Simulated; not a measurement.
**Run report: FeIr, single-point calculation**

The run: single-point calculation of FeIr (R-3m, 2 atoms in the cell). Method and program: DFT PBEsol, scalar-relativistic, plane waves, PAW, spin-polarised.

The structure derives from a Materials Project entry. Figures and captions count atoms from 1; the log counts them from 0 in places.

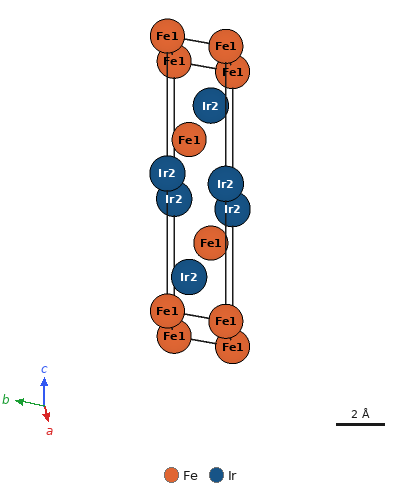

The input geometry (spheres-only view of the cell 3 times as large as that of the calculation, set on its symmetry axes, seen at an oblique angle; atoms are numbered from 1 in the order of the input). An atom can appear more than once, as a periodic image.

### Results in brief

- outcome: converged
- space group (tolerance 0.01 Å): R-3m (166)
- electrons treated: 33
- free energy: −16247.7888 eV
- Fermi energy: 20.747 eV
- gap on the k-point mesh: none (metallic)
- net moment of the cell: 2.67 μB
- integrated absolute moment: 2.77 μB
- pressure: −14.37 GPa
- largest force (length of the vector): under 0.001 eV/Å
- hardware: 2 threads of Arm Neoverse N1, 98 GiB of memory available, shared host
- wall time: 90 s (CPU time 2.9 min)
- peak memory: 0.95 GiB

### Notes

The program warns: the k-point mesh lowers the symmetry that the run can use. Spin–orbit coupling is left out, which matters for Ir. The cell is under a tension of 14.4 GPa at this level, so it is not at its equilibrium volume.

### Input
```yaml
crystal:
  lattice:
    - [-1.3584259545, 2.3528627715, 0.0]
    - [-2.716851909, 0.0, 0.0]
    - [-1.3584259545, 0.7842875905, 4.2497758083]
  atoms:
    - { symbol: Fe, position: [0.0, 0.0, 0.0], spin: 2.58 }
    - { symbol: Ir, position: [0.5, 0.5, 0.5], spin: 0.17 }
magnetization:
  spin_polarized: true
basis:
  ecutwfc: 420
  fft_grid_basis: typed
kpoints:
  mp_grid: { grid: [15, 15, 14] }
hamiltonian:
  xc: pbesol
  pseudopotentials: { kind: paw }
scf:
  occupations: { method: gaussian, width: 0.05 }
output:
  forces: true
  stress: true
  eigenvalues: true
  bader: true
  write_density: true
  volumetric_format: npy
  populations: true
```

Launched with:
```bash
dft run input.yaml --threads 2 --pin off --max-ram 4096MiB --backend cpu --events-out ev --progress --plain --runs-dir out
```

### The program's output
```
Warning: crystal.symmetry: narrowed to the stabiliser of the k-point mesh — unitary ops 12 → 4; excluded 8 operations that carry a point of the 15×15×14 mesh (shift [0, 0, 0]) off the mesh (the run samples exactly the mesh kpoints.mp_grid names, as under crystal.symmetry.detect: false, and its converged state has the mesh's symmetry, not the crystal's; ε∞, the Born charges and the force constants of a linear response (`dielectric:` by the response, `phonons.method: dfpt`) are averaged over those of the crystal's operations that the state keeps within a tolerance, where `mesh_tensors`, `unaveraged_element` or `gamma_mean_max_change_ev_ang2` stands beside them; a row that `dielectric.field_direction` solves alone is averaged likewise, with nothing beside; a Γ-centred mesh of equal divisions is mapped onto itself by every operation and keeps the whole group, as does a half-shifted one under kpoints.further_shifts: images)
Engine: dft, aarch64-unknown-linux-gnu
Pseudopotentials: kind: paw
Pseudopotential: Fe, paw, valence charge 16, recommended cutoff 420 eV (normal), Fe.paw
Pseudopotential: Ir, paw, valence charge 17, recommended cutoff 420 eV (normal), Ir.paw
Functional definition: PBEsol
  exchange = pbesol_x
  correlation = pbesol_c
Crystal: 2 atoms, lattice volume = 27.166 Å³
Basis set: ecut = 420 eV, 537 PW (Γ), exchange–correlation on 40×40×64 points (8 copies of the dense FFT grid, shifted against one another)
Bands: 22, of which v1, the nominal top of the filled ones, is band 17 counted from 1 (16 counted from 0)
Symmetry: 4 space group operations
k-points: 848 of 3150
Non-local potential: Fe, projectors of the file, l = 0: 3, l = 1: 2, l = 2: 3, l = 3: 1
Non-local potential: Ir, projectors of the file, l = 0: 3, l = 1: 2, l = 2: 2, l = 3: 1
PAW form: soft (Blöchl's): semilocal exchange-correlation on the pseudo side does not see the compensation charge
PAW frozen core: Fe, regenerated for the run's functional, and the local potential with it (the file was generated under x = pbe(κ = 0.804, μ = 0.2195149727645171), c = pbe(β = 0.06672455060314922))
PAW frozen core: Ir, regenerated for the run's functional, and the local potential with it (the file was generated under x = pbe(κ = 0.804, μ = 0.2195149727645171), c = pbe(β = 0.06672455060314922))
PAW one-centre angular grid: Fe, 590 points (default); XC on 64 Gauss nodes
PAW one-centre angular grid: Ir, 590 points (default); XC on 64 Gauss nodes
Initial density: superposition of atomic densities (chi_scale 0.1, normalization cell)
Starting moments: Σ|m| = 2.75 μB on 2 of 2 sites
Initial wavefunctions: pseudopotential atomic-orbital guess
Functional: x = pbesol(κ = 0.804, μ = 0.12345679012345678), c = pbesol(β = 0.046)
SCF iter   1: F=—  HF=-16247.901325 eV  |F-HF|=—  |Δ(HF+E_count)|=         —  Δρ=4.51e-2 (↑4.51e-2 ↓4.22e-2)  dr2=1.46e0  dr2_m=4.08e-2  M=2.306 μB ∫|m|=2.392 μB  β_m=0.30  ethr=3.10e-3  ⟨swp⟩=4.3  Hψ=139145  notcnv=0
Mixer restart at iter 1: flushing history
preconditioner: auto → none  [metal: Δε(μ)=0.000 eV  Ē_g=8.061 eV  σ=0.050 eV  W_gap=0.00  n_scr=8 (ndim 8)  ℏωp=29.4 eV  f_vac=0.000  D(μ)=2.74/eV (n_scr^D=28)  sad-step TF]
SCF iter   2: F=—  HF=-16247.441801 eV  |F-HF|=—  |Δ(HF+E_count)|=   4.60e-1  Δρ=3.11e-2 (↑2.20e-2 ↓3.11e-2)  dr2=4.84e-1  dr2_m=8.20e-2  M=2.531 μB ∫|m|=2.610 μB  β_m=0.41  ethr=3.10e-3  ⟨swp⟩=2.0  Hψ=58241  notcnv=0  defer=1600
SCF iter   3: F=—  HF=-16247.563089 eV  |F-HF|=—  |Δ(HF+E_count)|=   1.21e-1  Δρ=2.60e-2 (↑1.32e-2 ↓2.60e-2)  dr2=1.81e-1  dr2_m=7.71e-2  M=2.670 μB ∫|m|=2.753 μB  β_m=0.41  ethr=1.47e-3  ⟨swp⟩=2.3  Hψ=60107  notcnv=0  defer=1614
SCF iter   4: F=—  HF=-16247.645055 eV  |F-HF|=—  |Δ(HF+E_count)|=   8.20e-2  Δρ=2.02e-2 (↑2.02e-2 ↓7.08e-3)  dr2=9.81e-2  dr2_m=3.43e-2  M=2.665 μB ∫|m|=2.755 μB  β_m=0.45  ethr=5.47e-4  ⟨swp⟩=2.1  Hψ=58883  notcnv=0  defer=1733
SCF iter   5: F=—  HF=-16247.752942 eV  |F-HF|=—  |Δ(HF+E_count)|=   1.08e-1  Δρ=7.07e-3 (↑7.07e-3 ↓3.85e-3)  dr2=5.68e-3  dr2_m=6.47e-3  M=2.670 μB ∫|m|=2.767 μB  β_m=0.72  ethr=2.97e-4  ⟨swp⟩=2.5  Hψ=55360  notcnv=0  defer=1733
SCF iter   6: F=—  HF=-16247.788360 eV  |F-HF|=—  |Δ(HF+E_count)|=   3.54e-2  Δρ=1.89e-3 (↑1.89e-3 ↓1.76e-3)  dr2=2.85e-3  dr2_m=8.06e-5  M=2.677 μB ∫|m|=2.780 μB  β_m=0.73  ethr=1.72e-5  ⟨swp⟩=2.3  Hψ=69453  notcnv=0  defer=1686
SCF iter   7: F=—  HF=-16247.788834 eV  |F-HF|=—  |Δ(HF+E_count)|=   4.74e-4  Δρ=1.20e-3 (↑1.20e-3 ↓3.25e-4)  dr2=1.64e-4  dr2_m=1.24e-4  M=2.669 μB ∫|m|=2.775 μB  β_m=0.80  ethr=8.63e-6  ⟨swp⟩=2.1  Hψ=61269  notcnv=0  defer=1690
SCF iter   8: F=—  HF=-16247.788799 eV  |F-HF|=—  |Δ(HF+E_count)|=   3.47e-5  Δρ=5.14e-4 (↑5.14e-4 ↓4.02e-4)  dr2=7.30e-6  dr2_m=5.07e-5  M=2.670 μB ∫|m|=2.775 μB  β_m=0.75  ethr=4.97e-7  ⟨swp⟩=2.0  Hψ=45410  notcnv=0  defer=1689
SCF iter   9: F=—  HF=-16247.788794 eV  |F-HF|=—  |Δ(HF+E_count)|=   5.34e-6  Δρ=3.00e-4 (↑2.33e-4 ↓3.00e-4)  dr2=2.12e-6  dr2_m=1.76e-5  M=2.670 μB ∫|m|=2.775 μB  β_m=0.87  ethr=2.21e-8  ⟨swp⟩=2.0  Hψ=56408  notcnv=0  defer=1689
SCF iter  10: F=—  HF=-16247.788793 eV  |F-HF|=—  |Δ(HF+E_count)|=   1.21e-6  Δρ=4.03e-5 (↑4.03e-5 ↓3.31e-5)  dr2=9.90e-7  dr2_m=1.99e-8  M=2.669 μB ∫|m|=2.774 μB  β_m=0.82  ethr=6.43e-9  ⟨swp⟩=2.0  Hψ=51022  notcnv=0  defer=1689
SCF iter  11: F=—  HF=-16247.788793 eV  |F-HF|=—  |Δ(HF+E_count)|=   1.11e-7  Δρ=3.76e-6 (↑2.70e-6 ↓3.76e-6)  dr2=5.45e-9  dr2_m=1.12e-9  M=2.669 μB ∫|m|=2.774 μB  β_m=0.81  ethr=3.00e-9  ⟨swp⟩=2.4  Hψ=55127  notcnv=0  defer=1689
SCF iter  12: F=-16247.788793 eV  HF=-16247.788793 eV  |F-HF|=6.80e-9  |Δ(HF+E_count)|=   3.03e-8  Δρ=3.51e-6 (↑1.94e-6 ↓3.51e-6)  dr2=7.84e-9  dr2_m=2.48e-10  M=2.669 μB ∫|m|=2.774 μB  ethr=1.65e-11  ⟨swp⟩=4.3  Hψ=122906  notcnv=0
SCF 1 converged in 12 iterations: F = -16247.788793 eV  dr2 = 7.84e-9
  greatest PAW one-centre occupation: 1.002 electrons in one spin orbital (limit 2), on the Fe atom at site 0 (counted from 0), in its partial waves of l = 1
```

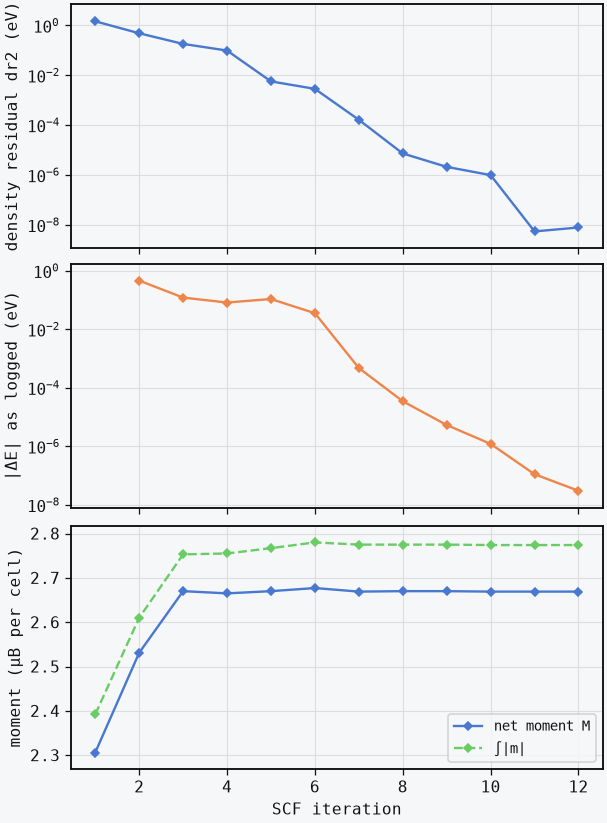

Convergence of the self-consistent field: density residual dr2, size of the energy change and magnetic moment against the SCF iteration. The residual falls almost steadily, with no more than small rises. The net moment goes from 2.3 to 2.7 μB per cell.

```
SCF converged after 12 iterations
Magnetization: 2.6689 μB (17.8344 up, 15.1656 down)
Absolute magnetization: 2.7748 μB (∫|ρ↑−ρ↓|, with the PAW one-centre terms)
Spin contamination: 0.1138 ħ² per cell (⟨S²⟩ above its minimum at these occupations)
Per-site moments (μB) at R_I (Å): [(2.5473121577973803, 1.0894668299142238), (0.14531563847503143, 1.0894668299142238)]
Free energy (F): -16247.788793 eV
Harris-Foulkes:  -16247.788793 eV  (|F-HF|=6.80e-9)
Internal energy: -16247.785665 eV  (E = F + TS)
E sigma→0 (E₀):  -16247.787229 eV
Entropy (-TS):   -0.003128 eV (-1.564 meV/atom)
Fermi energy:    20.746700 eV
--- Per-component energies (eV) ---
  E_band       = -339.342226
  E_kinetic    = 968.437149
  E_local      = -3300.369628  (includes V_loc(G=0)·N_el)
  E_nonlocal   = 298.019815
  E_hartree    = 1337.998493
  E_xc         = -381.886338
  E_vxc        = -448.829348  (∫ρ·V_xc dr)
  E_paw        = -10424.157860  (= ΣΔE_a)
  E_vpaw       = -532.593439  (= ΣTr[D̂ρ^β])
  E_aug_tail   = 0.000941  (compensation charges beyond the density's cutoff)
  E_ewald      = -4746.272725
  E_core_change = 0.444486  (= ΣΔE_core)
  E_smearing   = -0.003128  (= −TS)
  E_closure    = -0.000000  (closes the sum)
  Σ components = -16247.788793   (vs F -16247.788793, Δ=0.00e0)
--- Forces (eV/Å), atoms counted from 1 ---
  atom   1  Fe     0.00000000     0.00000000     0.00000000
  atom   2  Ir    -0.00000000     0.00000000     0.00000000
  max |Σ_I F_I| component: 2.52e-29 eV/Å
--- Stress (GPa, compression-positive) ---
      -15.762196       0.002821      -0.005780
        0.002821     -15.758939       0.003337
       -0.005783       0.003339     -11.594886
  P = ⅓ Tr σ = -14.3720 GPa (-143.720 kbar)
--- Band table (eV; the first three rows and the last of 1696) ---
  k-point 0 ↑: bands = ["-71.6895", "-67.4420", "-33.6908", "-33.5003", "-33.5002", "-28.4425", "-28.2805", "-28.2803", "10.9993", "14.4607", "17.2562", "17.2563", "17.9591", "17.9591", "18.1673", "19.2803", "19.2806", "20.7172", "21.2140", "21.2141", "27.9109", "35.3220"]
  k-point 1 ↑: bands = ["-71.6895", "-67.4420", "-33.6904", "-33.5003", "-33.5002", "-28.4433", "-28.2805", "-28.2803", "11.0455", "14.4689", "17.2732", "17.2733", "17.9770", "17.9770", "18.1447", "19.2641", "19.2644", "20.5023", "21.1771", "21.1772", "28.1843", "35.3498"]
  k-point 2 ↑: bands = ["-71.6894", "-67.4421", "-33.6891", "-33.5003", "-33.5002", "-28.4456", "-28.2806", "-28.2804", "11.1805", "14.4914", "17.3225", "17.3225", "18.0285", "18.0285", "18.0796", "19.2184", "19.2187", "19.9526", "21.0713", "21.0714", "28.9106", "35.4293"]
  k-point 847 ↓: bands = ["-71.5537", "-64.5197", "-30.8644", "-30.7947", "-30.6791", "-28.7553", "-28.3280", "-28.2690", "14.4854", "15.7689", "17.6805", "18.0687", "18.8205", "19.0893", "20.3487", "21.1684", "22.1916", "22.4705", "24.4337", "25.2409", "29.0111", "30.3752"]
--- Löwdin populations: 2 sites ---
  site symbol       q [e]    m [muB]
     0     Fe     15.6566     2.5470
     1     Ir     16.9176     0.1778
  spilling = 0.012903 (of n_electrons = 33.000000)
--- Bader charges: 2 sites ---
  site symbol  charge [e]  shift [e]    m [muB]
     0     Fe      0.4680     0.0019     2.5532
     1     Ir     -0.4680     0.0019     0.1157
  estimated error of the sums over rays = 2.9e-4 e
```

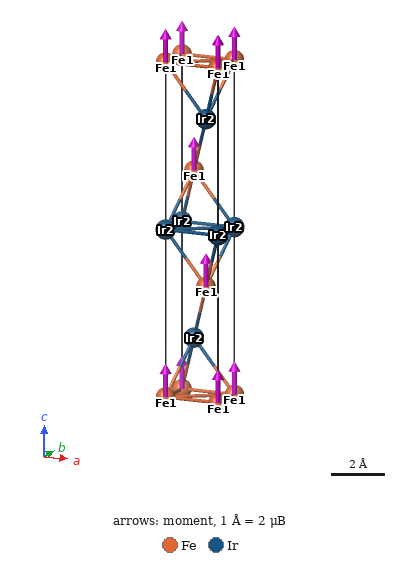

Magnetic moments of the sites as pink arrows (ball-and-stick view of the cell 3 times as large as that of the calculation, set on its symmetry axes, seen slightly off an axis; atoms are numbered from 1 in the order of the input); small moments hardly show. The run is collinear, so the axis drawn is arbitrary. Site moments: Fe1 (2.55 μB); Ir2 (0.15 μB). They are counted near the atoms and needn't add up to the moment of the cell.

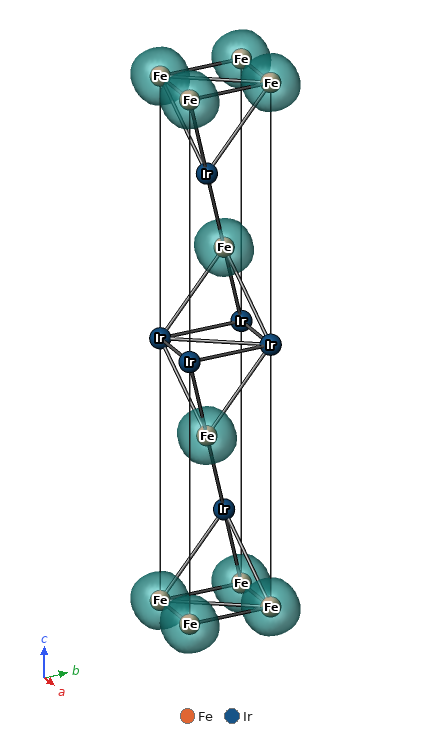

Isosurface of the spin density (up minus down) at +0.4 e/Å³ (teal), seen slightly off an axis. Sticks mark near contacts. The outline is the cell set on symmetry axes. The cell of the calculation (2 atoms) carries 2.7 μB net. Core electrons are frozen (PAW), so the fields are smoothed inside the atomic spheres.

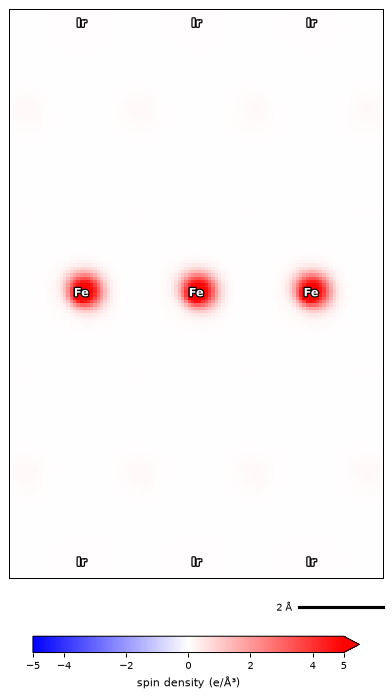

Spin density (up minus down) on the (100) plane of the conventional cell. Atoms in the plane: Fe and Ir. The cell of the calculation (2 atoms) carries 2.7 μB net.
